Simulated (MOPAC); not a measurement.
# MNDO run of CHCl3 (SMILES ClC(Cl)Cl)

We compute a structure relaxation of CHCl3. 

The results are computed with MOPAC 23.2.5.

11 further runs of the same task are left out: 11 set aside as unsound or not needed.

**Measured values to compare with.**

From NIST CCCBDB, for the gas: dipole moment 1.01 D.

From Active Thermochemical Tables, for the gas at 298.15 K: heat of formation -24.7 kcal/mol.

The runs below are set against these values where they give the same quantity.

**1. Starting point**

CHCl3: 5 atoms, total charge 0, spin state singlet. SMILES: `ClC(Cl)Cl`. All atoms were displaced at random from a relaxed shape. The run starts from this shape.

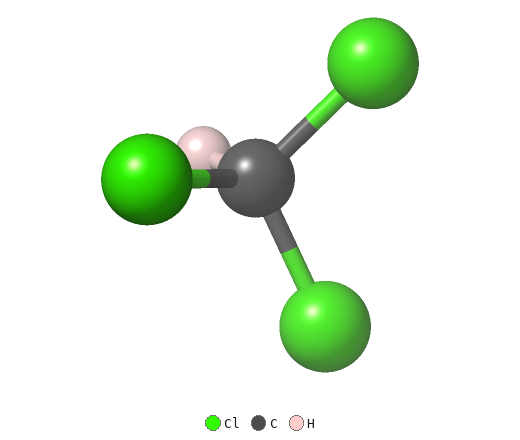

Viewed from a chosen angle; chlorine green, carbon dark grey, hydrogen pink.

**2. A structure relaxation at MNDO**

Input file input.mop:

```
MNDO BONDS PRECISE EF CYCLES=300 SINGLET GNORM=0.02 DISP AUX(PRECISION=6) T=10M THREADS=1
chloroform, MNDO

Cl    -0.674121     0.382162     1.549216
C      0.062561     0.097234    -0.042378
Cl     1.226738    -1.218667     0.033433
Cl    -1.169472    -0.268622    -1.227581
H      0.583176     1.005512    -0.330179
```

Command:

```bash
mopac input.mop
```

input.out:

```text
MOPAC v23.2.5
MNDO CALCULATION RESULTS

 *  MNDO       - The MNDO Hamiltonian to be used
 *  SINGLET    - SPIN STATE DEFINED AS A SINGLET
 *  PRECISE    - TIGHTER CRITERIA TO BE USED
 *  EF         - USE EF ROUTINE FOR MINIMUM SEARCH
 *  THREADS=1  - MULTI-THREADING NOT USED
 *  CYCLES=    - DO A MAXIMUM OF 300 STEPS
 *  GNORM      - EXIT WHEN GRADIENT NORM DROPS BELOW 0.020
 *  AUX        - OUTPUT AUXILIARY INFORMATION
 *  DISP       - PRINT DISPERSION AND HYDROGEN BOND ENERGIES
 *  BONDS      - FINAL BOND-ORDER MATRIX TO BE PRINTED
MNDO BONDS PRECISE EF CYCLES=300 SINGLET GNORM=0.02 DISP AUX(PRECISION=6) T=10M THREADS=1
 chloroform, MNDO

   ATOM   CHEMICAL          X               Y               Z
  NUMBER   SYMBOL      (ANGSTROMS)     (ANGSTROMS)     (ANGSTROMS)

     1      Cl         -0.67412100  *   0.38216200  *   1.54921600  *
     2       C          0.06256100  *   0.09723400  *  -0.04237800  *
     3      Cl          1.22673800  *  -1.21866700  *   0.03343300  *
     4      Cl         -1.16947200  *  -0.26862200  *  -1.22758100  *
     5       H          0.58317600  *   1.00551200  *  -0.33017900  *

          CARTESIAN COORDINATES

    NO.       ATOM           X           Y           Z

     1        Cl         -0.6741      0.3822      1.5492
     2         C          0.0626      0.0972     -0.0424
     3        Cl          1.2267     -1.2187      0.0334
     4        Cl         -1.1695     -0.2686     -1.2276
     5         H          0.5832      1.0055     -0.3302

           Empirical Formula: C H Cl3  =     5 atoms

      MOLECULAR POINT GROUP   :   C1

 SINGLET STATE CALCULATION

      RHF CALCULATION, NO. OF DOUBLY OCCUPIED LEVELS = 13

          Geometry optimization using EF

          DIAGONAL MATRIX USED AS START HESSIAN

 CYCLE:     1 TIME:   0.000 TIME LEFT: 10.00M  GRAD.:    44.216 HEAT: -28.02658
 CYCLE:     2 TIME:   0.000 TIME LEFT: 10.00M  GRAD.:    28.501 HEAT: -28.59180
 CYCLE:     3 TIME:   0.008 TIME LEFT: 10.00M  GRAD.:    17.051 HEAT: -28.79856
 CYCLE:     4 TIME:   0.000 TIME LEFT: 10.00M  GRAD.:    13.424 HEAT: -28.88318
 CYCLE:     5 TIME:   0.000 TIME LEFT: 10.00M  GRAD.:     3.622 HEAT: -28.95269
 CYCLE:     6 TIME:   0.000 TIME LEFT: 10.00M  GRAD.:     2.298 HEAT: -28.96085
 CYCLE:     7 TIME:   0.000 TIME LEFT: 10.00M  GRAD.:     2.367 HEAT: -28.96386
 CYCLE:     8 TIME:   0.000 TIME LEFT: 10.00M  GRAD.:     1.288 HEAT: -28.96629
 CYCLE:     9 TIME:   0.000 TIME LEFT: 10.00M  GRAD.:     0.450 HEAT: -28.96716
 CYCLE:    10 TIME:   0.008 TIME LEFT: 10.00M  GRAD.:     0.330 HEAT: -28.96741
 CYCLE:    11 TIME:   0.000 TIME LEFT: 10.00M  GRAD.:     0.238 HEAT: -28.96764
 CYCLE:    12 TIME:   0.000 TIME LEFT: 10.00M  GRAD.:     0.151 HEAT: -28.96770
 CYCLE:    13 TIME:   0.000 TIME LEFT: 10.00M  GRAD.:     0.102 HEAT: -28.96773
 CYCLE:    14 TIME:   0.000 TIME LEFT: 10.00M  GRAD.:     0.074 HEAT: -28.96775
 CYCLE:    15 TIME:   0.000 TIME LEFT: 10.00M  GRAD.:     0.032 HEAT: -28.96776
 CYCLE:    16 TIME:   0.000 TIME LEFT: 10.00M  GRAD.:     0.010 HEAT: -28.96776

     GRADIENT =  0.01025 IS LESS THAN CUTOFF =  0.02000

 -------------------------------------------------------------------------------
 MNDO BONDS PRECISE EF CYCLES=300 SINGLET GNORM=0.02 DISP AUX(PRECISION=6) T=10M THREADS=1
 chloroform, MNDO

     GEOMETRY OPTIMISED USING EIGENVECTOR FOLLOWING (EF).
     SCF FIELD WAS ACHIEVED

                              MNDO CALCULATION

          FINAL HEAT OF FORMATION =        -28.96776 KCAL/MOL =    -121.20110 KJ/MOL

          TOTAL ENERGY            =     -27821.56554 KCAL/MOL = ELECTRONIC ENERGY + CORE-CORE REPULSION
          ENERGY OF ATOMS         =      27792.59778 KCAL/MOL
                              SUM =        -28.96776 KCAL/MOL
          DISPERSION ENERGY       =          0.00000 KCAL/MOL
                              SUM =        -28.96776 KCAL/MOL = FINAL HEAT OF FORMATION

          TOTAL ENERGY            =      -1206.45727 EV
          ELECTRONIC ENERGY       =      -2647.40171 EV
          CORE-CORE REPULSION     =       1440.94444 EV
          COSMO AREA              =        116.54 SQUARE ANGSTROMS
          COSMO VOLUME            =        105.02 CUBIC ANGSTROMS

          GRADIENT NORM           =          0.01025          =       0.00459 PER ATOM
          IONIZATION POTENTIAL    =         12.912712 EV
          HOMO LUMO ENERGIES (EV) =        -12.913 -0.678
          NO. OF FILLED LEVELS    =         13
          MOLECULAR WEIGHT        =        119.3779         POINT GROUP:  C3v

          MOLECULAR DIMENSIONS (Angstroms)

            Atom       Atom       Distance
           Cl     3   Cl     1     2.92487
           Cl     4   Cl     1     2.53296
           Cl     4    H     5     1.67356

          SCF CALCULATIONS        =         19

          WALL-CLOCK TIME         =      0.031 SECONDS
          COMPUTATION TIME        =      0.032 SECONDS

   ATOM   CHEMICAL          X               Y               Z
  NUMBER   SYMBOL      (ANGSTROMS)     (ANGSTROMS)     (ANGSTROMS)

     1      Cl         -0.67278003  *   0.38047477  *   1.55785935  *
     2       C          0.06500869  *   0.10294169  *  -0.04008884  *
     3      Cl          1.24606876  *  -1.22837209  *   0.04639940  *
     4      Cl         -1.19321588  *  -0.26352484  *  -1.24730237  *
     5       H          0.59294689  *   1.02314434  *  -0.34928107  *

                             CARTESIAN COORDINATES

   1   Cl       -0.672780033     0.380474770     1.557859347
   2    C        0.065008687     0.102941689    -0.040088842
   3   Cl        1.246068759    -1.228372089     0.046399405
   4   Cl       -1.193215878    -0.263524844    -1.247302373
   5    H        0.592946889     1.023144337    -0.349281073

           Empirical Formula: C H Cl3  =     5 atoms

      MOLECULAR POINT GROUP   :   C3v

                  EIGENVALUES
 -32.79914 -26.15539 -26.15531 -24.84208 -17.72237 -17.40399 -17.40386 -13.81828
 -13.81821 -13.09012 -13.09003 -12.96820 -12.91271  -0.67841  -0.22985  -0.22979
   2.44011

              NET ATOMIC CHARGES AND DIPOLE CONTRIBUTIONS

  ATOM NO.   TYPE          CHARGE      No. of ELECS.   s-Pop       p-Pop
    1         Cl          -0.112238        7.1122     1.98577     5.12647
    2          C           0.249088        3.7509     1.26009     2.49083
    3         Cl          -0.112226        7.1122     1.98577     5.12646
    4         Cl          -0.112237        7.1122     1.98577     5.12647
    5          H           0.087613        0.9124     0.91239
 DIPOLE           X         Y         Z       TOTAL
 POINT-CHG.     0.662     1.153    -0.387     1.384
 HYBRID         0.003     0.005    -0.002     0.006
 SUM            0.664     1.158    -0.389     1.390

          ATOMIC ORBITAL ELECTRON POPULATIONS

     Atom    s        px        py        pz
    1 Cl   1.98577   1.84573   1.96228   1.31847
    2  C   1.26009   0.81510   0.88229   0.79343
    3 Cl   1.98577   1.60802   1.53770   1.98074
    4 Cl   1.98577   1.57669   1.95557   1.59422
    5  H   0.91239

          BONDING CONTRIBUTION OF EACH M.O.

  1.4672  0.1541  0.1541  0.1918  1.4551  1.5053  1.5053  0.1179  0.1180  0.3072
  0.3073  0.0363  0.6183 -2.2052 -1.8733 -1.8733 -1.9860

            (VALENCIES)   BOND ORDERS

     1 Cl     (1.040)     2  C 0.960     3 Cl 0.033     4 Cl 0.033     5  H 0.016

     2  C     (3.825)     1 Cl 0.960     3 Cl 0.960     4 Cl 0.960     5  H 0.946

     3 Cl     (1.040)     2  C 0.960     1 Cl 0.033     4 Cl 0.033     5  H 0.016

     4 Cl     (1.040)     2  C 0.960     1 Cl 0.033     3 Cl 0.033     5  H 0.016

     5  H     (0.992)     2  C 0.946     3 Cl 0.016     1 Cl 0.016     4 Cl 0.016

 *                    *
 * JOB ENDED NORMALLY *
 *                    *

 TOTAL JOB TIME:             0.03 SECONDS

 == MOPAC DONE ==
```

It took 0.06 s on 1 thread of Arm Neoverse N1, shared host.

Steps, from the record of the run:

| step | energy from the first frame kept (eV) | largest force (eV/Å) |
| --- | --- | --- |
| 0 | 0.0000 | 1.2436 |
| 1 | -0.0245 | 0.9810 |
| 2 | -0.0335 | 0.5671 |
| 3 | -0.0371 | 0.4187 |
| 4 | -0.0402 | 0.0961 |
| 5 | -0.0405 | 0.0591 |
| 6 | -0.0406 | 0.0770 |
| 7 | -0.0408 | 0.0336 |
| 8 | -0.0408 | 0.0124 |
| 9 | -0.0408 | 0.0092 |
| 10 | -0.0408 | 0.0063 |
| 11 | -0.0408 | 0.0033 |
| 12 | -0.0408 | 0.0025 |
| 13 | -0.0408 | 0.0018 |
| 14 | -0.0408 | 0.0009 |
| 15 | -0.0408 | 0.0003 |

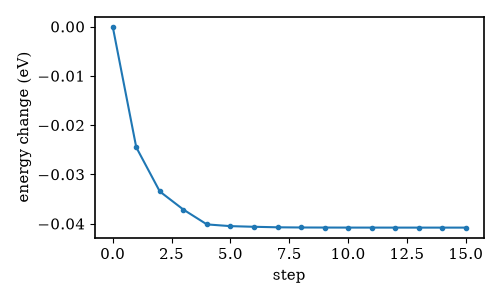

Energy along the run.

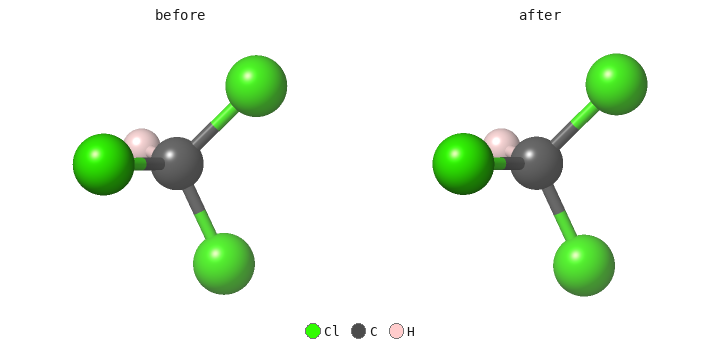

Before and after, at one scale.

After the run. Bond lengths: Cl1–C2 1.782 Å, C2–Cl3 1.782 Å, C2–Cl4 1.782 Å, C2–H5 1.105 Å. Angles: Cl1–C2–Cl3 110.3°, Cl1–C2–Cl4 110.3°, Cl3–C2–Cl4 110.3°, Cl1–C2–H5 108.6°, Cl3–C2–H5 108.6°, Cl4–C2–H5 108.6°.

**3. Outcome**

Level: MNDO.

| quantity | value |
| --- | --- |
| total energy at the end | -44.33649 Eh |
| dipole moment | 1.39 D |
| HOMO energy | -12.91 eV |
| LUMO energy | -0.68 eV |
| HOMO–LUMO gap | 12.23 eV |
| heat of formation | -29.0 kcal/mol |

What this shows: At the final geometry: Bond lengths: Cl1–C2 1.782 Å, C2–Cl3 1.782 Å, C2–Cl4 1.782 Å, C2–H5 1.105 Å. Angles: Cl1–C2–Cl3 110.3°, Cl1–C2–Cl4 110.3°, Cl3–C2–Cl4 110.3°, Cl1–C2–H5 108.6°, Cl3–C2–H5 108.6°, Cl4–C2–H5 108.6°. The optimisation took 15 steps and changed the energy by -0.041 eV. The measured dipole moment is 1.01 D (NIST CCCBDB); the computed value is 0.38 D (38 %) too high. The measured heat of formation at 298 K is -24.7 kcal/mol (Active Thermochemical Tables); the method is off by -4.2 kcal/mol.
